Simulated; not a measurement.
**Single-point calculation, with input and output: C (charge −1)**

The run: single-point calculation of C (defect cell, 23 atoms in the cell, total charge −1). Method and program: DFT, PBE, dispersion d3bj, plane waves, PAW, no spin polarisation.

The structure derives from an entry of the Crystallography Open Database. Figures and captions count atoms from 1; the log counts them from 0 in places.

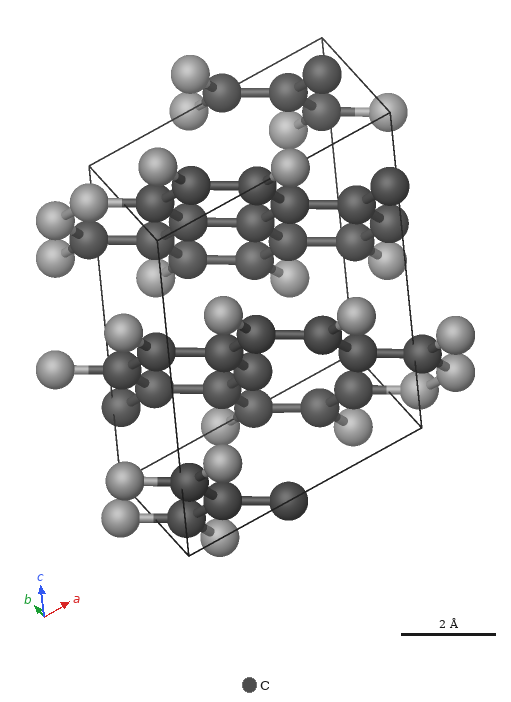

**Figure 1.** The structure (ball-and-stick view of the cell of the calculation, seen slightly off an axis; neighbours outside the cell are drawn fainter).

Summary:

| quantity | value |
| --- | --- |
| outcome | converged |
| electrons treated | 93 |
| free energy | −5760.3678 eV |
| Fermi energy | 6.948 eV |
| gap on the k-point mesh | none (metallic) |
| pressure | −4.47 GPa |
| largest force (length of the vector) | 0.432 eV/Å |
| hardware | 4 threads of Intel Xeon (Granite Rapids), 64 GiB of memory available, shared host |
| wall time | 4 s (CPU time 15 s) |
| peak memory | 0.74 GiB |

Settings chosen away from the usual ones: scf.n_extra_bands set to 16; total_charge set to -1.

Input file:
```yaml
crystal:
  lattice:
    - [-3.6975742624, -3.5579924929, 3.3485511676]
    - [3.6975742624, -3.5579924929, 3.3485511676]
    - [0.0, 1.4231969972, 6.6971023352]
  atoms:
    - { symbol: C, position: [0.9581089881, 0.6247756548, 0.4587583834] }
    - { symbol: C, position: [0.876447723, 0.206562434, 0.7086039538] }
    - { symbol: C, position: [0.3776778553, 0.7099378625, 0.2059875532] }
    - { symbol: C, position: [0.6258764369, 0.9647432657, 0.4542439717] }
    - { symbol: C, position: [0.0432711958, 0.044344522, 0.2059875532] }
    - { symbol: C, position: [0.2980765991, 0.2925431036, 0.4542439717] }
    - { symbol: C, position: [0.5398957673, 0.5431143897, 0.7086039538] }
    - { symbol: C, position: [0.7873019708, 0.7844815542, 0.9640148901] }
    - { symbol: C, position: [0.4601136945, 0.1267803611, 0.9569331557] }
    - { symbol: C, position: [0.207674788, 0.8743414547, 0.7085141196] }
    - { symbol: C, position: [0.1178148875, 0.4539686375, 0.9640148901] }
    - { symbol: C, position: [0.8715489291, 0.5382155957, 0.0451404553] }
    - { symbol: C, position: [0.1239952572, 0.7906619238, 0.2927125426] }
    - { symbol: C, position: [0.0435984067, 0.3746701534, 0.540974545] }
    - { symbol: C, position: [0.5413696863, 0.8787999138, 0.039969698] }
    - { symbol: C, position: [0.8001802794, 0.117598205, 0.2914636387] }
    - { symbol: C, position: [0.2121332471, 0.208036353, 0.039969698] }
    - { symbol: C, position: [0.4509315384, 0.4668469461, 0.2914636387] }
    - { symbol: C, position: [0.7080034868, 0.7102650733, 0.540974545] }
    - { symbol: C, position: [0.9576095291, 0.9546321394, 0.7938446286] }
    - { symbol: C, position: [0.627384932, 0.2940515987, 0.7903641879] }
    - { symbol: C, position: [0.374706029, 0.0413726957, 0.541138232] }
    - { symbol: C, position: [0.2879654728, 0.6242761958, 0.7938446286] }
basis:
  ecutwfc: 420
kpoints:
  mp_grid: { grid: [4, 4, 4] }
hamiltonian:
  xc: pbe
  dispersion: d3bj
scf:
  occupations: { method: gaussian, width: 0.05 }
  n_extra_bands: 16
output:
  forces: true
  eigenvalues: true
  stress: true
total_charge: -1
```

Launch command:
```bash
dft run input.yaml --threads 4 --pin off --max-ram 9216MiB --backend cpu --events-out ev --progress --plain --runs-dir out
```

Log:
```
scf.n_extra_bands = 16 over 47 filled bands (N_el = 93.0): the run solves 63 bands
Engine: dft, x86_64-unknown-linux-gnu
Pseudopotentials: kind: paw
Pseudopotential: C, paw, valence charge 4, recommended cutoff 420 eV (normal), C.paw
Functional definition: PBE
  parameter kappa = 0.804
  parameter beta = 0.06672455060314922
  exchange = pbe_x(kappa = kappa, mu = beta*pi^2/3)
  correlation = pbe_c(beta = beta)
Crystal: 23 atoms, lattice volume = 211.456 Å³
Basis set: ecut = 420 eV, 4139 PW (Γ), exchange–correlation on 90×90×96 points (8 copies of the dense FFT grid, shifted against one another)
Bands: 63, of which v1, the nominal top of the filled ones, is band 47 counted from 1 (46 counted from 0)
Symmetry: 2 space group operations
Space group: Cm (ITA 8), of the structure as read, at distance tolerance 6.0e-5 Å
k-points: 24 of 64 (time reversal used)
Non-local potential: C, projectors of the file, l = 0: 2, l = 1: 2, l = 2: 1
PAW form: soft (Blöchl's): semilocal exchange-correlation on the pseudo side does not see the compensation charge
PAW one-centre angular grid: C, 110 points (default); XC on 64 Gauss nodes
Initial density: superposition of atomic densities (neutral atoms scaled as one to the charged cell's electrons: chi_scale 0, normalization atom), corrected by the library's trained network
Initial wavefunctions: pseudopotential atomic-orbital guess
Functional: x = pbe(κ = 0.804, μ = 0.2195149727645171), c = pbe(β = 0.06672455060314922)
SCF iter   1: F=—  HF=-5760.578763 eV  |F-HF|=—  |Δ(HF+E_count)|=         —  Δρ=1.75e-2  dr2=8.94e-1  ethr=1.77e-3  ⟨swp⟩=10.3  Hψ=8393  notcnv=0  defer=79
preconditioner: auto → Kerker (q_TF=auto, 2.379 Å⁻¹)  [metal: Δε(μ)=0.001 eV  Ē_g=13.684 eV  σ=0.050 eV  W_gap=0.01  n_scr=50 (ndim 8)  ℏωp=24.6 eV  f_vac=0.002  D(μ)=8.32/eV (n_scr^D=66)]
SCF iter   2: F=—  HF=-5760.434209 eV  |F-HF|=—  |Δ(HF+E_count)|=   1.45e-1  Δρ=8.50e-3  dr2=2.78e-1  ethr=9.61e-4  ⟨swp⟩=2.0  Hψ=1787  notcnv=0  defer=127
SCF iter   3: F=—  HF=-5760.370381 eV  |F-HF|=—  |Δ(HF+E_count)|=   6.38e-2  Δρ=2.84e-3  dr2=1.73e-2  ethr=2.99e-4  ⟨swp⟩=2.8  Hψ=2286  notcnv=0  defer=237
SCF iter   4: F=—  HF=-5760.368009 eV  |F-HF|=—  |Δ(HF+E_count)|=   2.37e-3  Δρ=8.56e-4  dr2=4.64e-3  ethr=1.86e-5  ⟨swp⟩=2.6  Hψ=2461  notcnv=0  defer=238
SCF iter   5: F=—  HF=-5760.367868 eV  |F-HF|=—  |Δ(HF+E_count)|=   1.42e-4  Δρ=3.45e-4  dr2=7.80e-4  ethr=4.99e-6  ⟨swp⟩=2.6  Hψ=2382  notcnv=0  defer=238
SCF iter   6: F=—  HF=-5760.367951 eV  |F-HF|=—  |Δ(HF+E_count)|=   8.34e-5  Δρ=1.45e-4  dr2=8.50e-5  ethr=8.39e-7  ⟨swp⟩=2.0  Hψ=1831  notcnv=0  defer=238
SCF iter   7: F=—  HF=-5760.367803 eV  |F-HF|=—  |Δ(HF+E_count)|=   1.48e-4  Δρ=3.01e-5  dr2=5.84e-6  ethr=9.13e-8  ⟨swp⟩=2.2  Hψ=2277  notcnv=0  defer=238
SCF iter   8: F=—  HF=-5760.367805 eV  |F-HF|=—  |Δ(HF+E_count)|=   1.16e-6  Δρ=1.50e-5  dr2=8.90e-7  ethr=6.28e-9  ⟨swp⟩=2.1  Hψ=2124  notcnv=0  defer=238
SCF iter   9: F=-5760.367805 eV  HF=-5760.367805 eV  |F-HF|=1.08e-8  |Δ(HF+E_count)|=   1.90e-7  Δρ=3.46e-6  dr2=3.89e-8  ethr=1.08e-10  ⟨swp⟩=14.2  Hψ=9005  notcnv=0
SCF 1 converged in 9 iterations: F = -5760.367805 eV  dr2 = 3.89e-8
  greatest PAW one-centre occupation: 0.679 electrons in one spin orbital (limit 2), on the C atom at site 4 (counted from 0), in its partial waves of l = 0
SCF converged after 9 iterations
Free energy (F): -5760.367805 eV
Harris-Foulkes:  -5760.367805 eV  (|F-HF|=1.08e-8)
Internal energy: -5760.356343 eV  (E = F + TS)
E sigma→0 (E₀):  -5760.362074 eV
Entropy (-TS):   -0.011462 eV (-0.498 meV/atom)
Fermi energy:    6.948488 eV
--- Per-component energies (eV) ---
  E_band       = -219.258094
  E_kinetic    = 2095.026827
  E_local      = -3577.298889  (includes V_loc(G=0)·N_el)
  E_nonlocal   = 629.825804
  E_hartree    = 1081.113929
  E_xc         = -1108.864779
  E_vxc        = -1373.221450  (∫ρ·V_xc dr)
  E_paw        = -2284.438820  (= ΣΔE_a)
  E_vpaw       = -155.816222  (= ΣTr[D̂ρ^β])
  E_aug_tail   = 0.000169  (compensation charges beyond the density's cutoff)
  E_ewald      = -2592.167734
  E_disp       = -3.552850  (pairwise vdW)
  E_smearing   = -0.011462  (= −TS)
  E_closure    = -0.000000  (closes the sum)
  E_deformation_potential = -13.304462  (in the stress; not in F)
  Σ components = -5760.367805   (vs F -5760.367805, Δ=0.00e0)
--- Forces (eV/Å), atoms counted from 1 ---
  atom   1  C      0.00000000    -0.02692623     0.00701765
  atom   2  C      0.05121423    -0.05565466     0.00792082
  atom   3  C      0.11584475     0.41521443     0.02357821
  atom   4  C     -0.32815712     0.05538822     0.01828956
  atom   5  C     -0.11584475     0.41521443     0.02357821
  atom   6  C      0.32815712     0.05538822     0.01828956
  atom   7  C     -0.05121423    -0.05565466     0.00792082
  atom   8  C     -0.11046011    -0.24918257     0.01978950
  atom   9  C      0.00000000    -0.07869079    -0.00372145
  atom  10  C      0.00000000    -0.04549743    -0.00475724
  atom  11  C      0.11046011    -0.24918257     0.01978950
  atom  12  C      0.00000000     0.24031353    -0.01001040
  atom  13  C      0.00000000    -0.23465305     0.00210409
  atom  14  C     -0.09089468     0.14089414    -0.00300883
  atom  15  C     -0.04705936     0.03211614    -0.02358769
  atom  16  C     -0.11584579    -0.31418689    -0.01968833
  atom  17  C      0.04705936     0.03211614    -0.02358769
  atom  18  C      0.11584579    -0.31418689    -0.01968833
  atom  19  C      0.09089468     0.14089414    -0.00300883
  atom  20  C      0.08712988     0.03590380    -0.01050302
  atom  21  C      0.00000000     0.09963468    -0.02182378
  atom  22  C      0.00000000    -0.07514471     0.00563288
  atom  23  C     -0.08712988     0.03590380    -0.01050302
  max |Σ_I F_I| component: 2.22e-5 eV/Å
--- Stress (GPa, compression-positive) ---
       -1.640488       0.000000       0.000000
        0.000000     -10.094567       0.021400
        0.000000       0.021400      -1.661028
  P = ⅓ Tr σ = -4.4654 GPa (-44.654 kbar)
--- Band table (eV; the first three rows and the last of 24) ---
  k-point 0: bands = ["-12.9934", "-11.3799", "-11.2637", "-10.8424", "-10.5423", "-9.7488", "-9.6437", "-9.5857", "-8.6299", "-7.3987", "-6.5914", "-6.1115", "-5.8635", "-5.8438", "-4.7764", "-4.1504", "-4.0830", "-4.0381", "-3.4807", "-3.0722", "-2.1730", "-1.1453", "-0.9371", "-0.7264", "-0.2050", "-0.1731", "-0.1465", "-0.1217", "-0.0776", "0.0847", "0.1167", "0.1864", "0.3716", "0.7440", "1.0448", "1.4243", "2.5442", "2.7770", "2.8388", "3.4327", "3.4446", "3.4961", "4.0996", "5.0172", "6.1924", "6.6330", "6.9274", "7.1960", "7.4223", "7.8830", "8.9254", "9.7940", "9.9986", "10.1909", "10.9142", "11.6969", "13.3385", "13.4768", "13.9394", "14.1817", "14.4171", "14.6376", "14.6769"]
  k-point 1: bands = ["-12.8825", "-11.9632", "-10.7854", "-10.7544", "-10.4091", "-10.2234", "-9.7029", "-8.9075", "-8.6261", "-7.9118", "-6.9356", "-6.2156", "-5.6693", "-5.4236", "-4.9311", "-4.4064", "-3.8368", "-3.4468", "-3.3319", "-2.7717", "-2.4030", "-2.0264", "-1.4377", "-0.9677", "-0.7826", "-0.4119", "-0.0461", "0.3009", "0.3420", "0.4939", "0.5033", "0.6353", "0.6621", "0.7871", "1.2472", "1.5747", "2.0678", "2.3993", "2.7523", "2.7840", "3.1316", "3.8115", "4.3370", "4.8702", "5.6736", "6.5148", "7.1526", "7.4079", "7.5656", "8.1979", "9.2478", "9.4163", "10.1162", "10.8297", "11.5005", "11.7177", "12.4633", "12.9182", "14.1500", "14.1881", "14.2362", "14.5164", "14.6280"]
  k-point 2: bands = ["-12.6620", "-12.3673", "-10.6600", "-10.6461", "-10.5271", "-10.1235", "-9.5887", "-9.0801", "-8.0659", "-7.8762", "-7.8323", "-6.5702", "-5.2088", "-5.1498", "-4.6479", "-4.5422", "-3.9750", "-3.3769", "-2.6016", "-2.5539", "-2.4172", "-2.3659", "-2.2976", "-1.2572", "-1.2275", "-0.4333", "-0.1749", "0.4190", "0.5754", "0.6097", "0.8291", "1.1690", "1.3552", "1.3639", "1.3807", "1.5704", "1.7445", "1.7751", "2.0650", "2.7124", "2.9495", "3.2250", "4.9991", "5.0022", "5.0379", "6.3864", "7.1053", "7.4095", "8.2972", "8.4999", "8.6137", "9.5952", "10.9686", "11.2154", "11.5661", "11.7779", "12.2082", "13.0235", "13.3202", "14.1313", "14.1378", "14.3782", "14.4564"]
  k-point 23: bands = ["-12.5842", "-12.3032", "-10.7296", "-10.7152", "-10.5951", "-10.2227", "-9.7552", "-9.1352", "-7.9167", "-7.7290", "-7.6902", "-6.4976", "-5.1843", "-5.1174", "-4.6417", "-4.4455", "-3.8553", "-3.3653", "-2.6881", "-2.6391", "-2.5126", "-2.4579", "-2.3939", "-1.3174", "-1.2837", "-0.9340", "-0.6140", "0.4128", "0.6203", "0.6370", "0.8686", "1.1887", "1.5475", "1.7496", "1.8039", "1.8320", "1.8482", "2.3600", "2.7337", "3.0641", "3.2587", "3.4365", "4.0372", "4.0646", "4.0908", "5.9263", "7.0798", "7.4102", "8.4055", "8.5604", "8.7106", "9.3476", "10.0675", "10.8325", "12.0773", "12.2716", "12.7331", "14.0110", "14.1823", "14.4042", "14.4091", "14.5539", "14.7439"]
```

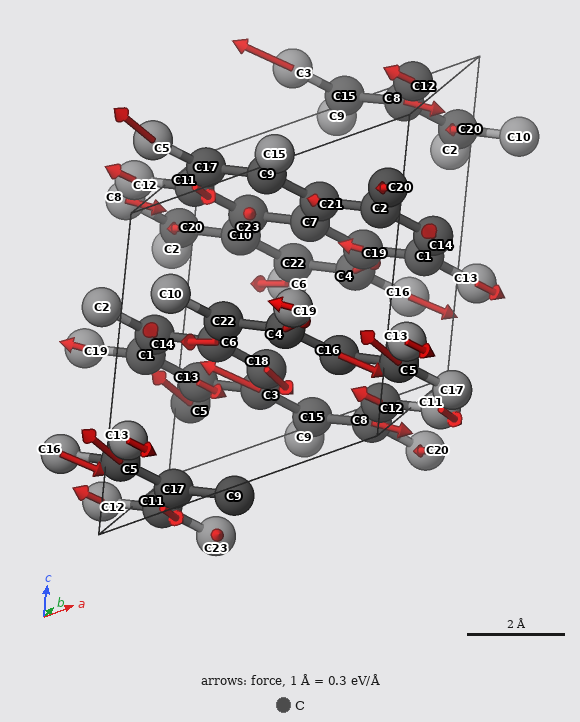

**Figure 2.** Forces on the atoms as red arrows (ball-and-stick view of the cell of the calculation, seen slightly off an axis; neighbours outside the cell are drawn fainter; atoms are numbered from 1 in the order of the input); the smallest are left out. The largest act on C3, C5 (0.43 eV/Å); C16, C18 (0.34 eV/Å); C4, C6 (0.33 eV/Å); C8, C11 (0.27 eV/Å), among others. The geometry is not a stationary point of this energy.

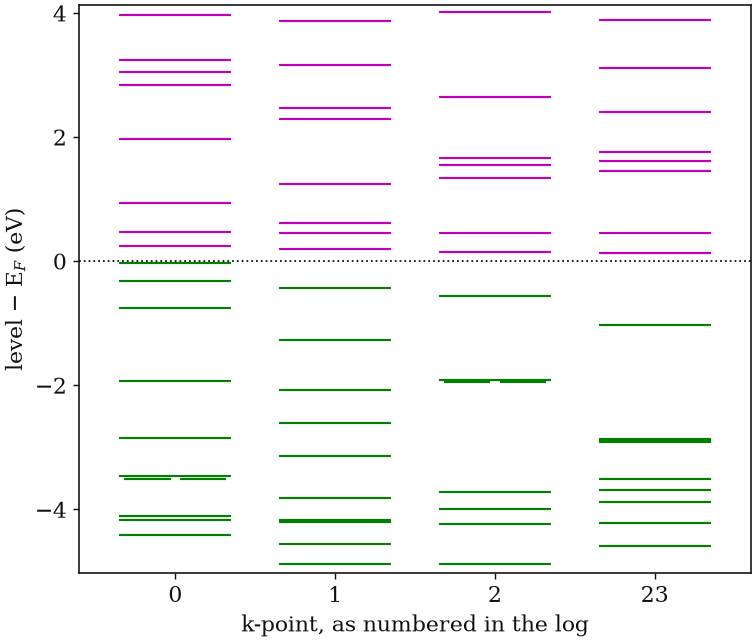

**Figure 3.** Kohn–Sham levels near the Fermi level (dotted) at the few k-points that the log prints; levels within 0.02 eV of each other stand side by side. The system is metallic on the full mesh.
